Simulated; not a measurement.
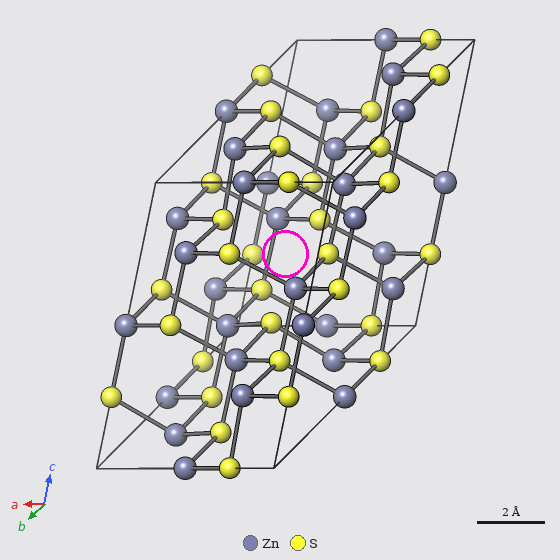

We look at a ball-and-stick model of the crystal from a general direction. The box is the supercell; atoms on or close to its faces, edges and corners are drawn wherever they repeat. The host is ZnS, in a cell of 32 sites, and the cell carries a charge of -1. A ring marks the defect's site.

How does this supercell depart from the perfect host?

A zinc vacancy. Around the empty site lie four S at about 2.2 Å.

Electronic-structure method: unnamed code, DFT LDA, scalar-relativistic, plane waves, PAW. Parameters: a basis cut at 420 eV, a 2×2×2 grid in reciprocal space, Gaussian smearing of 0.01 eV, collinear spins.

Does a spin moment come with the defect?

Yes, a net moment of 1.0 μB per cell in this solution, though bands are partly filled on the k-mesh, so it needn't be a moment of the defect.

The atoms were relaxed in the host's cell with the program, DFT LDA, scalar-relativistic, plane waves, PAW.

Cost: the LDA relaxation behind this (31 atoms in its input) took 2.4 min of wall time on 4 threads of Intel Xeon at 2.7 GHz, with a peak memory of 2.3 GiB. The machine was shared, and the program was a development build.
